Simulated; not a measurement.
# AlH4+ (triplet): PBE, BLYP, r2SCAN, B97M-V, PBE0, B3LYP over vertical spin and charge gaps, def2-QZVPP

How well do these functionals follow the top wave-function level for AlH4+ (triplet) over vertical spin and charge gaps?

Program: an electronic-structure code, Gaussian basis. Level of theory: def2-QZVPP, all electrons in the functionals. These are calculated values, not measurements.

The runs, in order: PBE, BLYP, r2SCAN, B97M-V, PBE0, B3LYP, at charge 1, triplet; charge 0, doublet; charge 0, quartet; charge 1, singlet; charge 1, quintet.

2 further runs of the same task are left out: 2 set aside as unsound or not needed.

## (1) What is computed

The geometry is a PBE0/def2-TZVP stationary point (not a proven minimum).

5 atoms, charge 1, spin multiplicity 3.

Atoms are counted from 1 here; the program's logs count them from 0.

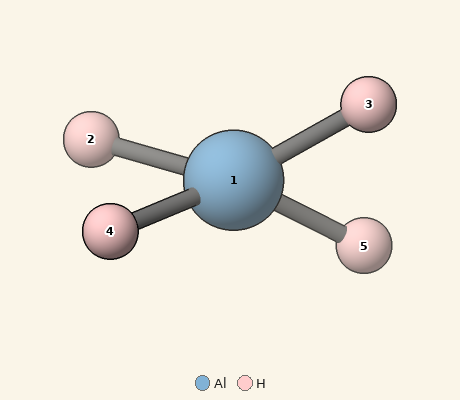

The geometry (aluminium light blue, hydrogen pink); atoms are numbered from 1 in the order of the file.

Geometry (Å):

```xyz
5
charge 1, multiplicity 3
Al    0.0000    0.0000    0.0000
H     0.6212    1.4104    0.6259
H    -0.6250   -1.4074    0.6289
H    -0.6299    1.4035   -0.6327
H     0.6337   -1.4065   -0.6222
```

No dispersion term is added; B97M-V holds VV10 nonlocal correlation. B3LYP takes the VWN-RPA correlation.

The geometry shown and the zero of energy belong to the point charge 1, triplet. The yardstick, UCCSD(T), and other wave-function levels (R restricted, U unrestricted, valence and pair active spaces) come from earlier runs.

## (2) PBE, charge 1, triplet

Contents of in.yaml:

```yaml
crystal:
  periodic: [false, false, false]
  atoms:
    - {symbol: Al, position_ang: [0.000000, 0.000000, 0.000000]}
    - {symbol: H, position_ang: [0.621180, 1.410429, 0.625916]}
    - {symbol: H, position_ang: [-0.624953, -1.407416, 0.628935]}
    - {symbol: H, position_ang: [-0.629895, 1.403521, -0.632699]}
    - {symbol: H, position_ang: [0.633669, -1.406534, -0.622152]}
basis:
  gaussian: {orbitals: "def2-QZVPP.json"}
total_charge: 1
magnetization: {spin_polarized: true, initial_magnetization: 2}
hamiltonian: {xc: {name: PBE}}
output: {orbitals: {seedname: orbitals}}
```

On the command line:

```console
> dft run in.yaml --threads 2 --pin off --events-out ev --progress --plain --max-ram 24576MiB --backend cuda --devices 0, --max-vram 18GiB
```

The program printed:

```text
Functional definition: PBE
  name "PBE"
  cite "Perdew, Burke & Ernzerhof, Phys. Rev. Lett. 77, 3865 (1996) doi:10.1103/PhysRevLett.77.3865"
  parent pbe
  parameter kappa = 0.804
  parameter beta = 0.06672455060314922
  exchange = pbe_x(kappa = kappa, mu = beta*pi^2/3)
  correlation = pbe_c(beta = beta)
610 factors; their error is unknown
mean field evaluation 1: about -6644.4344 eV, gradient 8.9e0 eV
mean field evaluation 2: about -6645.0686 eV, gradient 2.7e0 eV
mean field evaluation 4: about -6645.1402 eV, gradient 2.1e-1 eV
mean field evaluation 8: about -6645.1365 eV, gradient 7.6e-3 eV
mean field -6645.13652924 eV, -244.2042632144 hartree, gradient 1.5e-5 eV, S^2 2.007717; 0 other end points of the search recorded, 0 dependent functions left out
reference -6645.13657500 eV, -244.2042648958 hartree; 9, 7 occupied and 181, 183 virtual orbitals, 610 factors
Total energy: -6645.13657500 eV, -244.2042648958 hartree
```

Run time: 1.8 s. Hardware: 1 × H100 (card shared with other runs) with 2 threads of AMD EPYC 7R13, shared host; peak host memory 0.78 GiB.

From the report: ⟨S²⟩ of the determinant 2.008 (pure triplet: 2.00).

## (3) PBE, charge 0, doublet

Edit in.yaml of step 2 so:

```diff
@@ -10,4 +10,3 @@
   gaussian: {orbitals: "def2-QZVPP.json"}
-total_charge: 1
-magnetization: {spin_polarized: true, initial_magnetization: 2}
+magnetization: {spin_polarized: true, initial_magnetization: 1}
 hamiltonian: {xc: {name: PBE}}
```

The command is unchanged.

The program printed, cut to the lines that bear on the results:

```text
Functional definition: PBE
  name "PBE"
  cite "Perdew, Burke & Ernzerhof, Phys. Rev. Lett. 77, 3865 (1996) doi:10.1103/PhysRevLett.77.3865"
  parent pbe
[...]
610 factors; their error is unknown
[...]
mean field -6653.94821313 eV, -244.5280866244 hartree, gradient 2.6e-5 eV, S^2 0.757828; 5 other end points of the search recorded, 0 dependent functions left out
reference -6653.94826777 eV, -244.5280886325 hartree; 9, 8 occupied and 181, 182 virtual orbitals, 610 factors
Total energy: -6653.94826777 eV, -244.5280886325 hartree
```

It took 8 s on 1 × H100 (card shared with other runs) with 2 threads of AMD EPYC 7R13, shared host; peak host memory 0.78 GiB.

From the report: ⟨S²⟩ of the determinant 0.758 (pure doublet: 0.75).

From charge 1, triplet: -850.2 kJ/mol.

## (4) PBE, charge 0, quartet

Edit in.yaml of step 3 so:

```diff
@@ -10,3 +10,3 @@
   gaussian: {orbitals: "def2-QZVPP.json"}
-magnetization: {spin_polarized: true, initial_magnetization: 1}
+magnetization: {spin_polarized: true, initial_magnetization: 3}
 hamiltonian: {xc: {name: PBE}}
```

Same command.

The program printed, cut to the lines that bear on the results:

```text
Functional definition: PBE
  name "PBE"
  cite "Perdew, Burke & Ernzerhof, Phys. Rev. Lett. 77, 3865 (1996) doi:10.1103/PhysRevLett.77.3865"
  parent pbe
[...]
610 factors; their error is unknown
[...]
mean field -6650.17238535 eV, -244.3893275129 hartree, gradient 3.8e-6 eV, S^2 3.757511; 4 other end points of the search recorded, 0 dependent functions left out
reference -6650.17243931 eV, -244.3893294957 hartree; 10, 7 occupied and 180, 183 virtual orbitals, 610 factors
Total energy: -6650.17243931 eV, -244.3893294957 hartree
```

Wall time 10 s (1 × H100 (card shared with other runs) with 2 threads of AMD EPYC 7R13, shared host); peak host memory 0.8 GiB.

From the report: ⟨S²⟩ of the determinant 3.758 (pure quartet: 3.75).

From charge 1, triplet: -485.9 kJ/mol.

## (5) PBE, charge 1, singlet

Edit in.yaml of step 4 so:

```diff
@@ -10,3 +10,4 @@
   gaussian: {orbitals: "def2-QZVPP.json"}
-magnetization: {spin_polarized: true, initial_magnetization: 3}
+total_charge: 1
+magnetization: {spin_polarized: true, initial_magnetization: 0}
 hamiltonian: {xc: {name: PBE}}
```

The command is unchanged.

The program printed, cut to the lines that bear on the results:

```text
Functional definition: PBE
  name "PBE"
  cite "Perdew, Burke & Ernzerhof, Phys. Rev. Lett. 77, 3865 (1996) doi:10.1103/PhysRevLett.77.3865"
  parent pbe
[...]
610 factors; their error is unknown
[...]
mean field -6645.13779053 eV, -244.2043095658 hartree, gradient 1.5e-5 eV, S^2 1.014282; 7 other end points of the search recorded, 0 dependent functions left out
reference -6645.13783524 eV, -244.2043112087 hartree; 8, 8 occupied and 182, 182 virtual orbitals, 610 factors
Total energy: -6645.13783524 eV, -244.2043112087 hartree
```

Run time: 6.5 s. Hardware: 1 × H100 (card shared with other runs) with 2 threads of AMD EPYC 7R13, shared host; peak host memory 0.78 GiB.

From the report: ⟨S²⟩ of the determinant 1.014 (pure singlet: 0.00). The determinant is far from a pure spin state, so its energy mixes those of several spin states (harmless only where they are near-degenerate, as at dissociation).

From charge 1, triplet: -0.1 kJ/mol.

## (6) PBE, charge 1, quintet

Edit in.yaml of step 5 so:

```diff
@@ -11,3 +11,3 @@
 total_charge: 1
-magnetization: {spin_polarized: true, initial_magnetization: 0}
+magnetization: {spin_polarized: true, initial_magnetization: 4}
 hamiltonian: {xc: {name: PBE}}
```

Same command.

The program printed, cut to the lines that bear on the results:

```text
Functional definition: PBE
  name "PBE"
  cite "Perdew, Burke & Ernzerhof, Phys. Rev. Lett. 77, 3865 (1996) doi:10.1103/PhysRevLett.77.3865"
  parent pbe
[...]
610 factors; their error is unknown
[...]
mean field -6638.32060038 eV, -243.9537824488 hartree, gradient 1.4e-5 eV, S^2 6.003780; 4 other end points of the search recorded, 0 dependent functions left out
reference -6638.32064933 eV, -243.9537842477 hartree; 10, 6 occupied and 180, 184 virtual orbitals, 610 factors
Total energy: -6638.32064933 eV, -243.9537842477 hartree
```

Run time: 7.5 s. Hardware: 1 × H100 (card shared with other runs) with 2 threads of AMD EPYC 7R13, shared host; peak host memory 0.79 GiB.

From the report: ⟨S²⟩ of the determinant 6.004 (pure quintet: 6.00).

From charge 1, triplet: +657.6 kJ/mol.

## (7) BLYP, charge 1, triplet

Edit in.yaml of step 6 so:

```diff
@@ -11,4 +11,3 @@
 total_charge: 1
-magnetization: {spin_polarized: true, initial_magnetization: 4}
-hamiltonian: {xc: {name: PBE}}
-output: {orbitals: {seedname: orbitals}}
+magnetization: {spin_polarized: true, initial_magnetization: 2}
+hamiltonian: {xc: {name: BLYP}}
```

The command is unchanged.

The program printed, cut to the lines that bear on the results:

```text
Functional definition: BLYP
  name "BLYP"
  cite "Becke, Phys. Rev. A 38, 3098 (1988) doi:10.1103/PhysRevA.38.3098"
  cite "Lee, Yang & Parr, Phys. Rev. B 37, 785 (1988) doi:10.1103/PhysRevB.37.785"
[...]
610 factors; their error is unknown
[...]
mean field -6649.12389976 eV, -244.3507963781 hartree, gradient 1.3e-5 eV, S^2 2.008438; 0 other end points of the search recorded, 0 dependent functions left out
reference -6649.12420843 eV, -244.3508077214 hartree; 9, 7 occupied and 181, 183 virtual orbitals, 610 factors
Total energy: -6649.12420843 eV, -244.3508077214 hartree
```

It took 1.7 s on 1 × H100 (card shared with other runs) with 2 threads of AMD EPYC 7R13, shared host; peak host memory 0.78 GiB.

From the report: ⟨S²⟩ of the determinant 2.008 (pure triplet: 2.00).

## (8) BLYP, charge 0, doublet

Edit in.yaml of step 7 so:

```diff
@@ -10,4 +10,3 @@
   gaussian: {orbitals: "def2-QZVPP.json"}
-total_charge: 1
-magnetization: {spin_polarized: true, initial_magnetization: 2}
+magnetization: {spin_polarized: true, initial_magnetization: 1}
 hamiltonian: {xc: {name: BLYP}}
```

Same command.

The program printed, cut to the lines that bear on the results:

```text
Functional definition: BLYP
  name "BLYP"
  cite "Becke, Phys. Rev. A 38, 3098 (1988) doi:10.1103/PhysRevA.38.3098"
  cite "Lee, Yang & Parr, Phys. Rev. B 37, 785 (1988) doi:10.1103/PhysRevB.37.785"
[...]
610 factors; their error is unknown
[...]
mean field -6657.88626230 eV, -244.6728072623 hartree, gradient 2.5e-5 eV, S^2 0.758490; 5 other end points of the search recorded, 0 dependent functions left out
reference -6657.88660476 eV, -244.6728198472 hartree; 9, 8 occupied and 181, 182 virtual orbitals, 610 factors
Total energy: -6657.88660476 eV, -244.6728198472 hartree
```

It took 8 s on 1 × H100 (card shared with other runs) with 2 threads of AMD EPYC 7R13, shared host; peak host memory 0.78 GiB.

From the report: ⟨S²⟩ of the determinant 0.758 (pure doublet: 0.75).

From charge 1, triplet: -845.4 kJ/mol.

## (9) BLYP, charge 0, quartet

Edit in.yaml of step 8 so:

```diff
@@ -10,3 +10,3 @@
   gaussian: {orbitals: "def2-QZVPP.json"}
-magnetization: {spin_polarized: true, initial_magnetization: 1}
+magnetization: {spin_polarized: true, initial_magnetization: 3}
 hamiltonian: {xc: {name: BLYP}}
```

Same command.

The program printed, cut to the lines that bear on the results:

```text
Functional definition: BLYP
  name "BLYP"
  cite "Becke, Phys. Rev. A 38, 3098 (1988) doi:10.1103/PhysRevA.38.3098"
  cite "Lee, Yang & Parr, Phys. Rev. B 37, 785 (1988) doi:10.1103/PhysRevB.37.785"
[...]
610 factors; their error is unknown
[...]
mean field -6653.97253021 eV, -244.5289802607 hartree, gradient 4.7e-6 eV, S^2 3.757324; 6 other end points of the search recorded, 0 dependent functions left out
reference -6653.97286558 eV, -244.5289925853 hartree; 10, 7 occupied and 180, 183 virtual orbitals, 610 factors
Total energy: -6653.97286558 eV, -244.5289925853 hartree
```

It took 6 s on 1 × H100 (card shared with other runs) with 2 threads of AMD EPYC 7R13, shared host; peak host memory 0.8 GiB.

From the report: ⟨S²⟩ of the determinant 3.757 (pure quartet: 3.75).

From charge 1, triplet: -467.8 kJ/mol.

## (10) BLYP, charge 1, singlet

Edit in.yaml of step 9 so:

```diff
@@ -10,3 +10,4 @@
   gaussian: {orbitals: "def2-QZVPP.json"}
-magnetization: {spin_polarized: true, initial_magnetization: 3}
+total_charge: 1
+magnetization: {spin_polarized: true, initial_magnetization: 0}
 hamiltonian: {xc: {name: BLYP}}
```

Same command.

The program printed, cut to the lines that bear on the results:

```text
Functional definition: BLYP
  name "BLYP"
  cite "Becke, Phys. Rev. A 38, 3098 (1988) doi:10.1103/PhysRevA.38.3098"
  cite "Lee, Yang & Parr, Phys. Rev. B 37, 785 (1988) doi:10.1103/PhysRevB.37.785"
[...]
610 factors; their error is unknown
[...]
mean field -6649.13831844 eV, -244.3513262547 hartree, gradient 1.3e-5 eV, S^2 1.014646; 7 other end points of the search recorded, 0 dependent functions left out
reference -6649.13862645 eV, -244.3513375739 hartree; 8, 8 occupied and 182, 182 virtual orbitals, 610 factors
Total energy: -6649.13862645 eV, -244.3513375739 hartree
```

Wall time 7.5 s (1 × H100 (card shared with other runs) with 2 threads of AMD EPYC 7R13, shared host); peak host memory 0.78 GiB.

From the report: ⟨S²⟩ of the determinant 1.015 (pure singlet: 0.00). The determinant is far from a pure spin state, so its energy mixes those of several spin states (harmless only where they are near-degenerate, as at dissociation).

From charge 1, triplet: -1.4 kJ/mol.

## (11) BLYP, charge 1, quintet

Edit in.yaml of step 10 so:

```diff
@@ -11,3 +11,3 @@
 total_charge: 1
-magnetization: {spin_polarized: true, initial_magnetization: 0}
+magnetization: {spin_polarized: true, initial_magnetization: 4}
 hamiltonian: {xc: {name: BLYP}}
```

The command is unchanged.

The program printed, cut to the lines that bear on the results:

```text
Functional definition: BLYP
  name "BLYP"
  cite "Becke, Phys. Rev. A 38, 3098 (1988) doi:10.1103/PhysRevA.38.3098"
  cite "Lee, Yang & Parr, Phys. Rev. B 37, 785 (1988) doi:10.1103/PhysRevB.37.785"
[...]
610 factors; their error is unknown
[...]
mean field -6642.12123053 eV, -244.0934530305 hartree, gradient 5.0e-5 eV, S^2 6.003855; 5 other end points of the search recorded, 0 dependent functions left out
reference -6642.12154540 eV, -244.0934646017 hartree; 10, 6 occupied and 180, 184 virtual orbitals, 610 factors
Total energy: -6642.12154540 eV, -244.0934646017 hartree
```

Run time: 7.5 s. Hardware: 1 × H100 (card shared with other runs) with 2 threads of AMD EPYC 7R13, shared host; peak host memory 0.78 GiB.

From the report: ⟨S²⟩ of the determinant 6.004 (pure quintet: 6.00).

From charge 1, triplet: +675.7 kJ/mol.

## (12) r2SCAN, charge 1, triplet

Edit in.yaml of step 11 so:

```diff
@@ -11,3 +11,3 @@
 total_charge: 1
-magnetization: {spin_polarized: true, initial_magnetization: 4}
-hamiltonian: {xc: {name: BLYP}}
+magnetization: {spin_polarized: true, initial_magnetization: 2}
+hamiltonian: {xc: {name: r2SCAN}}
```

Same command.

The program printed, cut to the lines that bear on the results:

```text
Functional definition: r2SCAN
  name "r2SCAN"
  cite "Furness, Kaplan, Ning, Perdew & Sun, J. Phys. Chem. Lett. 11, 8208 (2020) doi:10.1021/acs.jpclett.0c02405"
  cite "Furness, Kaplan, Ning, Perdew & Sun, J. Phys. Chem. Lett. 11, 9248 (2020) doi:10.1021/acs.jpclett.0c03077"
  parent r2scan
[...]
610 factors; their error is unknown
[...]
mean field -6648.35900345 eV, -244.3226869574 hartree, gradient 2.2e-5 eV, S^2 2.017917; 0 other end points of the search recorded, 0 dependent functions left out
reference -6648.35901915 eV, -244.3226875342 hartree; 9, 7 occupied and 181, 183 virtual orbitals, 610 factors
Total energy: -6648.35901915 eV, -244.3226875342 hartree
```

Wall time 4.5 s (1 × H100 (card shared with other runs) with 2 threads of AMD EPYC 7R13, shared host); peak host memory 0.81 GiB.

From the report: ⟨S²⟩ of the determinant 2.018 (pure triplet: 2.00).

## (13) r2SCAN, charge 0, doublet

Edit in.yaml of step 12 so:

```diff
@@ -10,4 +10,3 @@
   gaussian: {orbitals: "def2-QZVPP.json"}
-total_charge: 1
-magnetization: {spin_polarized: true, initial_magnetization: 2}
+magnetization: {spin_polarized: true, initial_magnetization: 1}
 hamiltonian: {xc: {name: r2SCAN}}
```

The command is unchanged.

The program printed, cut to the lines that bear on the results:

```text
Functional definition: r2SCAN
  name "r2SCAN"
  cite "Furness, Kaplan, Ning, Perdew & Sun, J. Phys. Chem. Lett. 11, 8208 (2020) doi:10.1021/acs.jpclett.0c02405"
  cite "Furness, Kaplan, Ning, Perdew & Sun, J. Phys. Chem. Lett. 11, 9248 (2020) doi:10.1021/acs.jpclett.0c03077"
  parent r2scan
[...]
610 factors; their error is unknown
[...]
mean field -6657.06077215 eV, -244.6424710587 hartree, gradient 2.3e-5 eV, S^2 0.775975; 5 other end points of the search recorded, 0 dependent functions left out
reference -6657.06079467 eV, -244.6424718861 hartree; 9, 8 occupied and 181, 182 virtual orbitals, 610 factors
Total energy: -6657.06079467 eV, -244.6424718861 hartree
```

It took 8.5 s on 1 × H100 (card shared with other runs) with 2 threads of AMD EPYC 7R13, shared host; peak host memory 0.81 GiB.

From the report: ⟨S²⟩ of the determinant 0.776 (pure doublet: 0.75).

From charge 1, triplet: -839.6 kJ/mol.

## (14) r2SCAN, charge 0, quartet

Edit in.yaml of step 13 so:

```diff
@@ -10,3 +10,3 @@
   gaussian: {orbitals: "def2-QZVPP.json"}
-magnetization: {spin_polarized: true, initial_magnetization: 1}
+magnetization: {spin_polarized: true, initial_magnetization: 3}
 hamiltonian: {xc: {name: r2SCAN}}
```

Same command.

The program printed, cut to the lines that bear on the results:

```text
Functional definition: r2SCAN
  name "r2SCAN"
  cite "Furness, Kaplan, Ning, Perdew & Sun, J. Phys. Chem. Lett. 11, 8208 (2020) doi:10.1021/acs.jpclett.0c02405"
  cite "Furness, Kaplan, Ning, Perdew & Sun, J. Phys. Chem. Lett. 11, 9248 (2020) doi:10.1021/acs.jpclett.0c03077"
  parent r2scan
[...]
610 factors; their error is unknown
[...]
mean field -6653.34668385 eV, -244.5059808312 hartree, gradient 4.1e-6 eV, S^2 3.768755; 6 other end points of the search recorded, 0 dependent functions left out
reference -6653.34670326 eV, -244.5059815444 hartree; 10, 7 occupied and 180, 183 virtual orbitals, 610 factors
Total energy: -6653.34670326 eV, -244.5059815444 hartree
```

Run time: 7 s. Hardware: 1 × H100 (card shared with other runs) with 2 threads of AMD EPYC 7R13, shared host; peak host memory 0.81 GiB.

From the report: ⟨S²⟩ of the determinant 3.769 (pure quartet: 3.75).

From charge 1, triplet: -481.2 kJ/mol.

## (15) r2SCAN, charge 1, singlet

Edit in.yaml of step 14 so:

```diff
@@ -10,3 +10,4 @@
   gaussian: {orbitals: "def2-QZVPP.json"}
-magnetization: {spin_polarized: true, initial_magnetization: 3}
+total_charge: 1
+magnetization: {spin_polarized: true, initial_magnetization: 0}
 hamiltonian: {xc: {name: r2SCAN}}
```

Launched as before.

The program printed, cut to the lines that bear on the results:

```text
Functional definition: r2SCAN
  name "r2SCAN"
  cite "Furness, Kaplan, Ning, Perdew & Sun, J. Phys. Chem. Lett. 11, 8208 (2020) doi:10.1021/acs.jpclett.0c02405"
  cite "Furness, Kaplan, Ning, Perdew & Sun, J. Phys. Chem. Lett. 11, 9248 (2020) doi:10.1021/acs.jpclett.0c03077"
  parent r2scan
[...]
610 factors; their error is unknown
[...]
mean field -6648.37892730 eV, -244.3234191452 hartree, gradient 1.4e-5 eV, S^2 1.028213; 5 other end points of the search recorded, 0 dependent functions left out
reference -6648.37894278 eV, -244.3234197141 hartree; 8, 8 occupied and 182, 182 virtual orbitals, 610 factors
Total energy: -6648.37894278 eV, -244.3234197141 hartree
```

It took 6.5 s on 1 × H100 (card shared with other runs) with 2 threads of AMD EPYC 7R13, shared host; peak host memory 0.8 GiB.

From the report: ⟨S²⟩ of the determinant 1.028 (pure singlet: 0.00). The determinant is far from a pure spin state, so its energy mixes those of several spin states (harmless only where they are near-degenerate, as at dissociation).

From charge 1, triplet: -1.9 kJ/mol.

## (16) r2SCAN, charge 1, quintet

Edit in.yaml of step 15 so:

```diff
@@ -11,3 +11,3 @@
 total_charge: 1
-magnetization: {spin_polarized: true, initial_magnetization: 0}
+magnetization: {spin_polarized: true, initial_magnetization: 4}
 hamiltonian: {xc: {name: r2SCAN}}
```

The command is unchanged.

The program printed, cut to the lines that bear on the results:

```text
Functional definition: r2SCAN
  name "r2SCAN"
  cite "Furness, Kaplan, Ning, Perdew & Sun, J. Phys. Chem. Lett. 11, 8208 (2020) doi:10.1021/acs.jpclett.0c02405"
  cite "Furness, Kaplan, Ning, Perdew & Sun, J. Phys. Chem. Lett. 11, 9248 (2020) doi:10.1021/acs.jpclett.0c03077"
  parent r2scan
[...]
610 factors; their error is unknown
[...]
mean field -6641.49371025 eV, -244.0703920855 hartree, gradient 4.0e-5 eV, S^2 6.007188; 5 other end points of the search recorded, 0 dependent functions left out
reference -6641.49372659 eV, -244.0703926859 hartree; 10, 6 occupied and 180, 184 virtual orbitals, 610 factors
Total energy: -6641.49372659 eV, -244.0703926859 hartree
```

Run time: 8 s. Hardware: 1 × H100 (card shared with other runs) with 2 threads of AMD EPYC 7R13, shared host; peak host memory 0.8 GiB.

From the report: ⟨S²⟩ of the determinant 6.007 (pure quintet: 6.00).

From charge 1, triplet: +662.4 kJ/mol.

## (17) B97M-V, charge 1, triplet

Edit in.yaml of step 16 so:

```diff
@@ -11,3 +11,3 @@
 total_charge: 1
-magnetization: {spin_polarized: true, initial_magnetization: 4}
-hamiltonian: {xc: {name: r2SCAN}}
+magnetization: {spin_polarized: true, initial_magnetization: 2}
+hamiltonian: {xc: {name: B97M-V}}
```

Same command.

The program printed, cut to the lines that bear on the results:

```text
Functional definition: B97M-V
  name "B97M-V"
  cite "Mardirossian & Head-Gordon, J. Chem. Phys. 142, 074111 (2015) doi:10.1063/1.4907719"
  cite "Becke, J. Chem. Phys. 107, 8554 (1997) doi:10.1063/1.475007"
  cite "Vydrov & Van Voorhis, J. Chem. Phys. 133, 244103 (2010) doi:10.1063/1.3521275"
  # Of w^i u^j: cxij and so on, Table III.
[...]
  gx(w, u) = cx00 + cx01*u + cx02*u^2 + (cx10 + cx11*u)*w
[...]
  gos(w, u) = cos00 + cos01*u + cos03*u^3 + cos10*w + cos32*w^3*u^2
[...]
      + integral(e_c_pw_mod_opposite_spin*gos(b97_w_opposite, b97_u_opposite)) + vv10(b, c)
610 factors; their error is unknown
[...]
mean field -6647.43119149 eV, -244.2885904967 hartree, gradient 4.0e-5 eV, S^2 2.007955; 0 other end points of the search recorded, 0 dependent functions left out
reference -6647.43125403 eV, -244.2885927947 hartree; 9, 7 occupied and 181, 183 virtual orbitals, 610 factors
Total energy: -6647.43125403 eV, -244.2885927947 hartree
```

It took 2.6 s on 1 × H100 (card shared with other runs) with 2 threads of AMD EPYC 7R13, shared host; peak host memory 0.85 GiB.

From the report: ⟨S²⟩ of the determinant 2.008 (pure triplet: 2.00).

[end of part 1 of 2]
